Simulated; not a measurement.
# How the atoms sit in LiLaO₂

LiLaO₂ (space group P2₁/c, No. 14); a = 5.830 Å, b = 6.159 Å, c = 5.840 Å and β = 102.4°. This is the relaxed structure, by PBEsol.

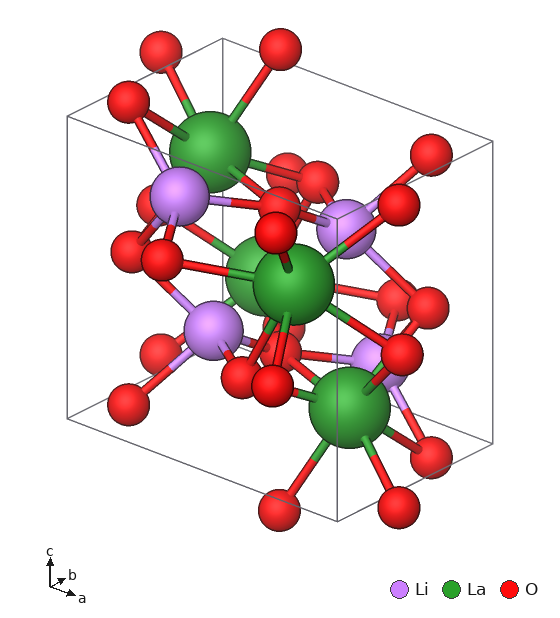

The frame is the conventional cell. Atoms beyond the cell are drawn where they complete the neighbours of those inside.

## Exercises

1. How many O atoms surround each Li, and how far away?
2. How many O atoms surround each La, and how far away?

## Answers

1. Four O, two at 1.91–1.99 Å and two at 2.13 Å.
2. Seven O, 2.41–2.54 Å away.

The run says nothing on whether this crystal structure is the stable one.

Measured cost: 1.9 min on 4 threads of Arm Neoverse V2, shared host (cell relaxation, PBEsol, LiLaO2, 16 atoms, k-mesh 5×5×5, cutoff 420 eV).
